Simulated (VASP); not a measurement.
# InBi: pressure against volume, fitted and tested on a withheld row

System: InBi, 2 In and 2 Bi in the cell, space group P4/nmm. From the study “InBi: structure and properties in VASP”.

Method: optB86b-vdW; plane waves and PAW (In_d, Bi_d) (VASP 6.6.1). Settings shared by all rows: PAW datasets (In_d, Bi_d), PAW release PBE 64, 5×5×5 k-mesh, ENCUT 400 eV, ISMEAR 1, SIGMA 0.2 eV. The k-sampling is coarse for a metal, so the Fermi level, pressures and the shape of the cell carry errors. No search among competing phases was made, and a listed structure need not be the one stable at ambient conditions. All values are for a static lattice at zero temperature.

Each row is one run; the cell is scaled evenly and the fractional positions agree within 0.0002.

Results; the value marked ? is withheld:

```
volume (Å³/atom)  pressure (GPa)
          28.054           3.377
          28.651           2.101
          29.248           0.965
          29.845               ?
          30.442          -0.928
          31.039          -1.721
          31.636          -2.423
```

Fit the rows given and predict the pressure at volume = 29.845 Å³/atom.

**Law.** The bulk modulus is B = −dP/d ln V, and it changes with volume, so the pressure is fitted as a parabola in u = ln(V/29.845). In symbols, P = c0 + c1 u + c2 u², with pressure in GPa.

**Fit.** Least squares on 6 rows gives c0 = -0.039094, c1 = -47.7145 and c2 = 119.108.

```
volume (Å³/atom)          u  computed      fit  computed − fit
          28.054  -0.061886     3.377   3.3699          0.0071
          28.651  -0.040829     2.101   2.1076         -0.0066
          29.248  -0.020206     0.965   0.9737         -0.0087
          30.442   0.019806    -0.928  -0.9374          0.0094
          31.039   0.039227    -1.721  -1.7275          0.0065
          31.636   0.058278    -2.423  -2.4153         -0.0077
```

At V = 29.845, where u = 0, the slope gives B = −dP/d ln V = 47.7 GPa. The fit crosses zero pressure at u = -8.2e-4, V = 29.82 Å³/atom.

Shape and fractional positions are held, so this modulus can lie above that of a cell free to relax.

**Prediction.** At volume = 29.845 Å³/atom, u = 0, so the law predicts -0.0391 GPa. The computed value is -0.043 GPa, 0.0039 below the prediction. The row lies between fitted rows, so this is an interpolation. The miss is smaller than the rms residual of the fit, 0.0077.

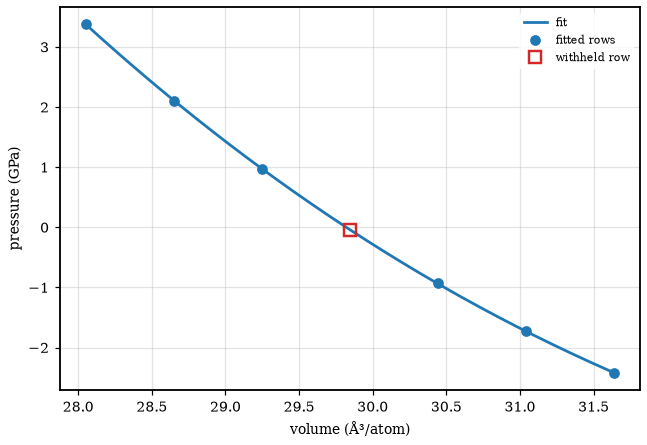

The rows, the fitted law and the withheld row.

Measured cost of this study's runs, whether or not they are used above (VASP, SCF, optB86b-vdW, InBi, 4 atoms, k-mesh 5×5×5, cutoff 400 eV): 7 runs, 40 to 50 s each, on 4 MPI ranks of Intel Xeon Platinum 8259CL at 2.50GHz (Skylake/Cascade Lake), shared host.

[Lines on the potential files, build, host, timing and source positions are cut from VASP's logs without a mark.]

[Logs are printed without paths, hosts, clocks, repeated set-up lines and the standing remarks that a program may print on its own settings, such as how far it seeks lower states.]

[Hosts, paths, dates, database ids (printed as entryN), source tags and the programs' standing remarks are cut or masked in the printed files.]

[A measured line is paired with the nearest computed mode of its activity, which favours agreement.]

[In band tables of VASP the shares of atoms and orbitals are scaled to a sum of 1 inside the atoms' spheres.]
